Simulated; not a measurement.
# N_i (7-fold void) in Be3N2 (P6_3/mmc), charge −1

One charge state (−1) of a self-interstitial in Be3N2 (P6_3/mmc), run in a cell of 120 host atoms with 1 N put in.

Method: plane-wave PAW DFT, PBEsol; relaxation and single points of a defect supercell at fixed charge in a uniform background.

## Step 1: Starting point

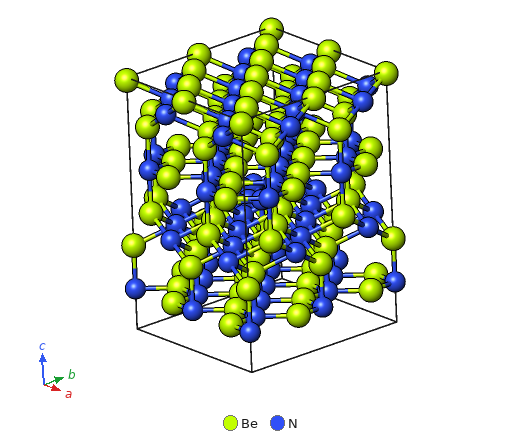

Start, viewed slightly off an axis; beryllium green, nitrogen blue. Some periodic images of atoms are drawn too.

The cell holds 121 atoms: 72 Be and 49 N. Cell: a = 9.829 Å, b = 9.829 Å, c = 9.710 Å, α = 90.0°, β = 90.0°, γ = 120.0°. It derives from Be3N2 (space group P6_3/mmc). Nearest the centre at fractional (0.500, 0.667, 0.090): N121 at 0.00 Å, Be97 at 1.64 Å, Be91 at 1.64 Å, Be92 at 1.64 Å, Be33 at 1.64 Å, N51 at 1.86 Å, N110 at 1.86 Å, N109 at 1.86 Å. The cell carries charge −1.

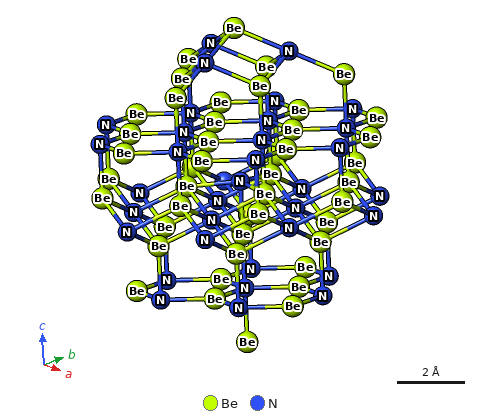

The atoms within 5 Å of the centre.

The host's dielectric constants go in as inputs: (4.54, 4.54, 5.47) for the electrons alone, (11.71, 11.71, 32.82) with the ions, from a response run on this crystal (DFPT, PBEsol) at that run's own cell.

The cell's shortest repeat is 9.7 Å.

The run is spin-polarised, with the moment locked to 2 μB.

## Step 2: Relaxation, PBEsol

Each atom starts 0.05 Å or so off its site in a random direction: a symmetric start keeps its symmetry, and would miss off-centre moves and Jahn–Teller distortions. Forces are taken at one point at (¼, ¼, ¼). The cell holds 1 electron more than the neutral one, with a uniform background that keeps it neutral on the whole. The moment is locked at 2 μB to get this spin state; other moments, where tried, are runs of their own.

qm1_M2.relax/input.yaml reads:

```yaml
crystal:
  lattice:
    - [8.51188336, 4.91433815, 0.0]
    - [-8.51188336, 4.91433815, 0.0]
    - [0.0, 0.0, 9.71005664]
  atoms:
    - { symbol: Be, position: [0.0, 0.33333333, 0.07824696] }
    - { symbol: Be, position: [0.16666667, 0.16666667, 0.07824696] }
    - { symbol: Be, position: [0.33333333, 0.0, 0.07824696] }
    - { symbol: Be, position: [0.0, 0.16666667, 0.57824696] }
    - { symbol: Be, position: [0.16666667, 0.0, 0.57824696] }
    - { symbol: Be, position: [0.33333333, 0.33333333, 0.57824696] }
    - { symbol: Be, position: [0.0, 0.16666667, 0.92175304] }
    - { symbol: Be, position: [0.16666667, 0.0, 0.92175304] }
    - { symbol: Be, position: [0.33333333, 0.33333333, 0.92175304] }
    - { symbol: Be, position: [0.0, 0.33333333, 0.42175304] }
    - { symbol: Be, position: [0.16666667, 0.16666667, 0.42175304] }
    - { symbol: Be, position: [0.33333333, 0.0, 0.42175304] }
    - { symbol: Be, position: [0.0, 0.0, 0.25] }
    - { symbol: Be, position: [0.16666667, 0.33333333, 0.25] }
    - { symbol: Be, position: [0.33333333, 0.16666667, 0.25] }
    - { symbol: Be, position: [0.0, 0.0, 0.75] }
    - { symbol: Be, position: [0.16666667, 0.33333333, 0.75] }
    - { symbol: Be, position: [0.33333333, 0.16666667, 0.75] }
    - { symbol: "N", position: [0.0, 0.0, 0.0] }
    - { symbol: "N", position: [0.16666667, 0.33333333, 0.0] }
    - { symbol: "N", position: [0.33333333, 0.16666667, 0.0] }
    - { symbol: "N", position: [0.0, 0.0, 0.5] }
    - { symbol: "N", position: [0.16666667, 0.33333333, 0.5] }
    - { symbol: "N", position: [0.33333333, 0.16666667, 0.5] }
    - { symbol: "N", position: [0.0, 0.33333333, 0.25] }
    - { symbol: "N", position: [0.16666667, 0.16666667, 0.25] }
    - { symbol: "N", position: [0.33333333, 0.0, 0.25] }
    - { symbol: "N", position: [0.0, 0.16666667, 0.75] }
    - { symbol: "N", position: [0.16666667, 0.0, 0.75] }
    - { symbol: "N", position: [0.33333333, 0.33333333, 0.75] }
    - { symbol: Be, position: [0.0, 0.83333333, 0.07824696] }
    - { symbol: Be, position: [0.16666667, 0.66666667, 0.07824696] }
    - { symbol: Be, position: [0.33333333, 0.5, 0.07824696] }
    - { symbol: Be, position: [0.0, 0.66666667, 0.57824696] }
    - { symbol: Be, position: [0.16666667, 0.5, 0.57824696] }
    - { symbol: Be, position: [0.33333333, 0.83333333, 0.57824696] }
    - { symbol: Be, position: [0.0, 0.66666667, 0.92175304] }
    - { symbol: Be, position: [0.16666667, 0.5, 0.92175304] }
    - { symbol: Be, position: [0.33333333, 0.83333333, 0.92175304] }
    - { symbol: Be, position: [0.0, 0.83333333, 0.42175304] }
    - { symbol: Be, position: [0.16666667, 0.66666667, 0.42175304] }
    - { symbol: Be, position: [0.33333333, 0.5, 0.42175304] }
    - { symbol: Be, position: [0.0, 0.5, 0.25] }
    - { symbol: Be, position: [0.16666667, 0.83333333, 0.25] }
    - { symbol: Be, position: [0.33333333, 0.66666667, 0.25] }
    - { symbol: Be, position: [0.0, 0.5, 0.75] }
    - { symbol: Be, position: [0.16666667, 0.83333333, 0.75] }
    - { symbol: Be, position: [0.33333333, 0.66666667, 0.75] }
    - { symbol: "N", position: [0.0, 0.5, 0.0] }
    - { symbol: "N", position: [0.16666667, 0.83333333, 0.0] }
    - { symbol: "N", position: [0.33333333, 0.66666667, 0.0] }
    - { symbol: "N", position: [0.0, 0.5, 0.5] }
    - { symbol: "N", position: [0.16666667, 0.83333333, 0.5] }
    - { symbol: "N", position: [0.33333333, 0.66666667, 0.5] }
    - { symbol: "N", position: [0.0, 0.83333333, 0.25] }
    - { symbol: "N", position: [0.16666667, 0.66666667, 0.25] }
    - { symbol: "N", position: [0.33333333, 0.5, 0.25] }
    - { symbol: "N", position: [0.0, 0.66666667, 0.75] }
    - { symbol: "N", position: [0.16666667, 0.5, 0.75] }
    - { symbol: "N", position: [0.33333333, 0.83333333, 0.75] }
    - { symbol: Be, position: [0.5, 0.33333333, 0.07824696] }
    - { symbol: Be, position: [0.66666667, 0.16666667, 0.07824696] }
    - { symbol: Be, position: [0.83333333, 0.0, 0.07824696] }
    - { symbol: Be, position: [0.5, 0.16666667, 0.57824696] }
    - { symbol: Be, position: [0.66666667, 0.0, 0.57824696] }
    - { symbol: Be, position: [0.83333333, 0.33333333, 0.57824696] }
    - { symbol: Be, position: [0.5, 0.16666667, 0.92175304] }
    - { symbol: Be, position: [0.66666667, 0.0, 0.92175304] }
    - { symbol: Be, position: [0.83333333, 0.33333333, 0.92175304] }
    - { symbol: Be, position: [0.5, 0.33333333, 0.42175304] }
    - { symbol: Be, position: [0.66666667, 0.16666667, 0.42175304] }
    - { symbol: Be, position: [0.83333333, 0.0, 0.42175304] }
    - { symbol: Be, position: [0.5, 0.0, 0.25] }
    - { symbol: Be, position: [0.66666667, 0.33333333, 0.25] }
    - { symbol: Be, position: [0.83333333, 0.16666667, 0.25] }
    - { symbol: Be, position: [0.5, 0.0, 0.75] }
    - { symbol: Be, position: [0.66666667, 0.33333333, 0.75] }
    - { symbol: Be, position: [0.83333333, 0.16666667, 0.75] }
    - { symbol: "N", position: [0.5, 0.0, 0.0] }
    - { symbol: "N", position: [0.66666667, 0.33333333, 0.0] }
    - { symbol: "N", position: [0.83333333, 0.16666667, 0.0] }
    - { symbol: "N", position: [0.5, 0.0, 0.5] }
    - { symbol: "N", position: [0.66666667, 0.33333333, 0.5] }
    - { symbol: "N", position: [0.83333333, 0.16666667, 0.5] }
    - { symbol: "N", position: [0.5, 0.33333333, 0.25] }
    - { symbol: "N", position: [0.66666667, 0.16666667, 0.25] }
    - { symbol: "N", position: [0.83333333, 0.0, 0.25] }
    - { symbol: "N", position: [0.5, 0.16666667, 0.75] }
    - { symbol: "N", position: [0.66666667, 0.0, 0.75] }
    - { symbol: "N", position: [0.83333333, 0.33333333, 0.75] }
    - { symbol: Be, position: [0.5, 0.83333333, 0.07824696] }
    - { symbol: Be, position: [0.66666667, 0.66666667, 0.07824696] }
    - { symbol: Be, position: [0.83333333, 0.5, 0.07824696] }
    - { symbol: Be, position: [0.5, 0.66666667, 0.57824696] }
    - { symbol: Be, position: [0.66666667, 0.5, 0.57824696] }
    - { symbol: Be, position: [0.83333333, 0.83333333, 0.57824696] }
    - { symbol: Be, position: [0.5, 0.66666667, 0.92175304] }
    - { symbol: Be, position: [0.66666667, 0.5, 0.92175304] }
    - { symbol: Be, position: [0.83333333, 0.83333333, 0.92175304] }
    - { symbol: Be, position: [0.5, 0.83333333, 0.42175304] }
    - { symbol: Be, position: [0.66666667, 0.66666667, 0.42175304] }
    - { symbol: Be, position: [0.83333333, 0.5, 0.42175304] }
    - { symbol: Be, position: [0.5, 0.5, 0.25] }
    - { symbol: Be, position: [0.66666667, 0.83333333, 0.25] }
    - { symbol: Be, position: [0.83333333, 0.66666667, 0.25] }
    - { symbol: Be, position: [0.5, 0.5, 0.75] }
    - { symbol: Be, position: [0.66666667, 0.83333333, 0.75] }
    - { symbol: Be, position: [0.83333333, 0.66666667, 0.75] }
    - { symbol: "N", position: [0.5, 0.5, 0.0] }
    - { symbol: "N", position: [0.66666667, 0.83333333, 0.0] }
    - { symbol: "N", position: [0.83333333, 0.66666667, 0.0] }
    - { symbol: "N", position: [0.5, 0.5, 0.5] }
    - { symbol: "N", position: [0.66666667, 0.83333333, 0.5] }
    - { symbol: "N", position: [0.83333333, 0.66666667, 0.5] }
    - { symbol: "N", position: [0.5, 0.83333333, 0.25] }
    - { symbol: "N", position: [0.66666667, 0.66666667, 0.25] }
    - { symbol: "N", position: [0.83333333, 0.5, 0.25] }
    - { symbol: "N", position: [0.5, 0.66666667, 0.75] }
    - { symbol: "N", position: [0.66666667, 0.5, 0.75] }
    - { symbol: "N", position: [0.83333333, 0.83333333, 0.75] }
    - { symbol: "N", position: [0.5, 0.666667, 0.09025] }
  host:
    repeats: [2, 2, 1]
    atoms:
      - { symbol: Be, position: [0.0, 0.66666667, 0.07824696] }
      - { symbol: Be, position: [0.33333333, 0.33333333, 0.07824696] }
      # ... 28 more atoms of the perfect host
total_charge: -1
basis:
  ecutwfc: 420
  xc_grid: 2
hamiltonian:
  xc: pbesol
kpoints:
  mp_grid: { grid: [1, 1, 1], shift: [0.25, 0.25, 0.25] }
magnetization:
  spin_polarized: true
  initial_magnetization: 2
  spin_locking: { lock_magnetization: hard }
scf:
  occupations: { method: fixed }
  max_iter: 60
output:
  forces: true
  charged_corrections:
    epsilon: [4.54, 4.54, 5.47]
    static_epsilon: [11.71, 11.71, 32.82]
    defect_position: [0.5, 0.666667, 0.09025]
relax:
  f_tol: 0.02
  max_steps: 80
  random_displacement: { amplitude: 0.05, seed: 107 }
checkpoint:
  write: "../qm1_M2.relax.run"
  compress: false
  write_wavefunctions: true
  write_every: 100000
```

Command:

```sh
$ dft run input.yaml --threads 4 --pin off --max-ram 7536MiB --backend cpu --events-out ev --progress --plain --runs-dir out
```

Numbers of over 12 decimals in the logs are rounded to 6 here.

The program printed:

```text
[... repeated set-up lines and file paths are left out, and long positions are rounded to six places ...]
Engine: dft, aarch64-unknown-linux-gnu
Pseudopotentials: kind: paw
Pseudopotential: Be, paw, valence charge 2, recommended cutoff 420 eV (normal), Be.paw
Pseudopotential: N, paw, valence charge 5, recommended cutoff 420 eV (normal), N.paw
Functional definition: PBEsol
  exchange = pbesol_x
  correlation = pbesol_c
Crystal: 121 atoms, lattice volume = 812.349 Å³
Basis set: ecut = 420 eV, 15933 PW (Γ), exchange–correlation on 144×144×144 points (8 copies of the dense FFT grid, shifted against one another)
Bands: 317, of which v1, the nominal top of the filled ones, is band 195 counted from 1 (194 counted from 0)
Symmetry: 1 space group operations
k-points: 1
Non-local potential: Be, projectors of the file, l = 0: 2, l = 1: 2, l = 2: 1
Non-local potential: N, projectors of the file, l = 0: 2, l = 1: 2, l = 2: 1
PAW form: soft (Blöchl's): semilocal exchange-correlation on the pseudo side does not see the compensation charge
PAW frozen core: Be, regenerated for the run's functional, and the local potential with it (the file was generated under x = pbe(κ = 0.804, μ = 0.219515), c = pbe(β = 0.066725))
PAW frozen core: N, regenerated for the run's functional, and the local potential with it (the file was generated under x = pbe(κ = 0.804, μ = 0.219515), c = pbe(β = 0.066725))
PAW one-centre angular grid: Be, 110 points (default); XC on 64 Gauss nodes
PAW one-centre angular grid: N, 110 points (default); XC on 64 Gauss nodes
Initial density: superposition of atomic densities (chi_scale 0.1, normalization cell, long waves kept (reshape's long-wave potential 0.22 eV rms))
Starting moments: Σ|m| = 2 μB on 121 of 121 sites
Initial wavefunctions: pseudopotential atomic-orbital guess
Functional: x = pbesol(κ = 0.804, μ = 0.123457), c = pbesol(β = 0.046)
SCF iter   1: F=—  HF=-25200.022469 eV  |F-HF|=—  |Δ(HF+E_count)|=         —  Δρ=6.02e-2 (↑6.02e-2 ↓5.94e-2)  dr2=1.29e2  dr2_m=8.57e-1  M=2.000 μB ∫|m|=2.002 μB  β_m=0.30  ethr=3.10e-3  ⟨swp⟩=6.0  Hψ=2358  notcnv=0  defer=238
preconditioner: auto → Resta (q_TF=auto, 2.414 Å⁻¹)  ε∞=3.5  [insulator: Δε(μ)=0.241 eV  Ē_g=16.358 eV  n_scr=198 (ndim 8)  ℏωp=25.7 eV  f_vac=0.000  ε∞_Penn≈3.5]
spin=Collinear: Resta preconditioning applied to the charge; magnetization (m = ρ↑ − ρ↓) channel mixes plain (no charge-response kernel on spin).
SCF iter   2: F=—  HF=-25170.302537 eV  |F-HF|=—  |Δ(HF+E_count)|=    2.97e1  Δρ=3.18e-2 (↑3.18e-2 ↓3.16e-2)  dr2=3.55e1  dr2_m=4.24e-1  M=2.000 μB ∫|m|=2.005 μB  β_m=0.45  ethr=3.10e-3  ⟨swp⟩=2.0  Hψ=1046  notcnv=0  defer=235
SCF iter   3: F=—  HF=-25161.089219 eV  |F-HF|=—  |Δ(HF+E_count)|=    9.21e0  Δρ=1.25e-2 (↑1.24e-2 ↓1.25e-2)  dr2=2.98e0  dr2_m=6.72e-2  M=2.000 μB ∫|m|=2.028 μB  β_m=0.71  ethr=3.10e-3  ⟨swp⟩=2.5  Hψ=801  notcnv=0  defer=239
SCF iter   4: F=—  HF=-25160.688379 eV  |F-HF|=—  |Δ(HF+E_count)|=   4.01e-1  Δρ=4.66e-3 (↑2.05e-3 ↓4.66e-3)  dr2=3.16e-1  dr2_m=2.34e-2  M=2.000 μB ∫|m|=2.060 μB  β_m=0.60  ethr=7.65e-4  ⟨swp⟩=2.0  Hψ=657  notcnv=0  defer=240
SCF iter   5: F=—  HF=-25160.650890 eV  |F-HF|=—  |Δ(HF+E_count)|=   3.75e-2  Δρ=1.27e-3 (↑8.59e-4 ↓1.27e-3)  dr2=2.92e-2  dr2_m=1.45e-3  M=2.000 μB ∫|m|=2.062 μB  β_m=0.64  ethr=8.11e-5  ⟨swp⟩=2.5  Hψ=798  notcnv=0  defer=240
SCF iter   6: F=—  HF=-25160.653457 eV  |F-HF|=—  |Δ(HF+E_count)|=   2.57e-3  Δρ=5.32e-4 (↑3.95e-4 ↓5.32e-4)  dr2=4.78e-3  dr2_m=2.71e-4  M=2.000 μB ∫|m|=2.063 μB  β_m=0.68  ethr=7.48e-6  ⟨swp⟩=2.0  Hψ=749  notcnv=0  defer=240
SCF iter   7: F=—  HF=-25160.654021 eV  |F-HF|=—  |Δ(HF+E_count)|=   5.64e-4  Δρ=1.83e-4 (↑1.54e-4 ↓1.83e-4)  dr2=8.10e-4  dr2_m=8.80e-6  M=2.000 μB ∫|m|=2.064 μB  β_m=0.65  ethr=1.23e-6  ⟨swp⟩=2.0  Hψ=1026  notcnv=0  defer=240
[...]
Stability checked in part: among states of this total moment the steps that led to this state did not find it unstable. No probe was made; neither looks for a lower state of another moment (fixed_total_moment; see scf.lower_state_search)
Magnetization: 2.0000 μB (196.0000 up, 194.0000 down)
Absolute magnetization: 2.0855 μB (∫|ρ↑−ρ↓|, with the PAW one-centre terms)
Spin contamination: 0.0050 ħ² per cell (⟨S²⟩ above its minimum at these occupations)
Per-site moments (μB) at R_I (Å): [(0.000650009, 0.689826), (0.000334701, 0.687653), (0.000264029, 0.688101), [... 118 left out ...]
Free energy (F): -25168.398994 eV
Harris-Foulkes:  -25168.398994 eV  (|F-HF|=7.25e-9)
Internal energy: -25168.398994 eV  (E = F + TS)
E sigma→0 (E₀):  -25168.398994 eV
Fermi energy:    9.127763 (↑ 9.581205, ↓ 8.040388) eV
--- Per-component energies (eV) ---
  E_band       = 718.320488
  E_kinetic    = 8147.746744
  E_local      = -9937.342076  (includes V_loc(G=0)·N_el)
  E_nonlocal   = 2576.006221
  E_hartree    = 3165.109143
  E_xc         = -4413.503215
  E_vxc        = -5333.384649  (∫ρ·V_xc dr)
  E_paw        = -10147.051462  (= ΣΔE_a)
  E_vpaw       = -1064.928772  (= ΣTr[D̂ρ^β])
  E_aug_tail   = 0.004738  (compensation charges beyond the density's cutoff)
  E_ewald      = -14561.432186
  E_core_change = 2.063098  (= ΣΔE_core)
  E_smearing   = -0.000000  (= −TS)
  E_closure    = 0.000000  (closes the sum)
  E_deformation_potential = -18.821189  (in the stress; not in F)
  Σ components = -25168.398994   (vs F -25168.398994, Δ=0.00e0)
--- Forces (eV/Å), atoms counted from 1 ---
  atom   1  Be     0.00397352     0.00043390     0.00144210
  atom   2  Be    -0.00020079     0.00132595     0.00527630
  [... 30 atoms left out ...]
  atom  33  Be    -0.00269331    -0.00769544     0.00035521
  [... 11 atoms left out ...]
  atom  45  Be    -0.00374464    -0.00260396    -0.00007693
  [... 5 atoms left out ...]
  atom  51  N      0.01192113    -0.00402445     0.00252174
  [... 39 atoms left out ...]
  atom  91  Be     0.00185076     0.00405278     0.00311719
  atom  92  Be    -0.00222071     0.00220446    -0.00771640
  [... 4 atoms left out ...]
  atom  97  Be    -0.00519766    -0.01234370    -0.00433813
  [... 11 atoms left out ...]
  atom 109  N      0.00759693    -0.00012267     0.00429672
  atom 110  N      0.00472476     0.00659567     0.00338166
  [... 4 atoms left out ...]
  atom 115  N     -0.00022709     0.00806681     0.00187791
  [... 5 atoms left out ...]
  atom 121  N      0.01221653     0.01662455     0.00767135
  max |Σ_I F_I| component: 3.40e-5 eV/Å
--- Charged-cell corrections in eV (Makov–Payne, q = -1.000 e, ε = [11.710, 11.710, 32.820]) ---
  F (periodic)     = -25168.398994  (uncorrected; the corrections below are reported, never added to it)
  E_corr1          = +0.124288  (monopole, q²α_M/2ε̄L, of the cell on which ε is isotropic)
  F Makov-Payne    = -25168.274706  (F + E_corr1; no measured alignment; for a localised charge, not one spread in a band: unchecked)
  no potential alignment in this run, which stands beside a crystal: run the host's input off dft write-host-input, and read the two finished runs by dft place-levels (neither reads a slab, a wire or a sheet, whose cell leaves a vacuum)
--- Band table (eV) ---
  k-point 0 ↑: bands = ["-8.6932", "-8.1260", "-7.9014", "-7.8555", [... 309 left out ...] "19.6920", "19.7377", "19.7822", "19.8054"]
  k-point 0 ↓: bands = ["-8.2819", "-8.0543", "-7.8836", "-7.8334", [... 309 left out ...] "19.7064", "19.7512", "19.7919", "19.8176"]
--- Relaxed structure (16 steps of the walk, 12 accepted, 0 SCFs on fresh bases) ---
  F+E_penalty+E_count = -25168.39899404 eV   max|allowed force component| = 1.662e-2 eV/Å
  atoms:
    - { symbol: Be, position: [-0.003543, 0.332260, 0.077746] }
    - { symbol: Be, position: [0.167691, 0.168342, 0.077897] }
    [... 30 atoms left out ...]
    - { symbol: Be, position: [0.311545, 0.513845, 0.086184] }
    [... 11 atoms left out ...]
    - { symbol: Be, position: [0.330663, 0.669428, 0.279909] }
    [... 5 atoms left out ...]
    - { symbol: N, position: [0.316084, 0.667922, -0.013613] }
    [... 39 atoms left out ...]
    - { symbol: Be, position: [0.496684, 0.775944, 0.088640] }
    - { symbol: Be, position: [0.689264, 0.690439, 0.100850] }
    [... 4 atoms left out ...]
    - { symbol: Be, position: [0.504092, 0.642396, 0.918514] }
    [... 11 atoms left out ...]
    - { symbol: N, position: [0.498912, 0.461056, -0.056808] }
    - { symbol: N, position: [0.676509, 0.843787, -0.012847] }
    [... 4 atoms left out ...]
    - { symbol: N, position: [0.500959, 0.831053, 0.252264] }
    [... 5 atoms left out ...]
    - { symbol: N, position: [0.501055, 0.601583, 0.090112] }
[key lines of the parts left out:]
SCF converged after 7 iterations
```

It took 5.9 min on 4 threads of Arm Neoverse V2, shared host; peak memory 3 GiB; 23 min of CPU time.

(Part 1 of 2 ends here.)

[Logs are printed without paths, hosts, clocks, repeated set-up lines and the standing remarks that a program may print on its own settings, such as how far it seeks lower states.]

[Hosts, paths, dates, database ids (printed as entryN), source tags and the programs' standing remarks are cut or masked in the printed files.]

[A defect's name tells the site on which it was built; relaxed atoms can leave that site.]

[For some hosts the program warned that the k-mesh of the response run may be too coarse for force constants and the static dielectric constant; such warnings are not shown here.]
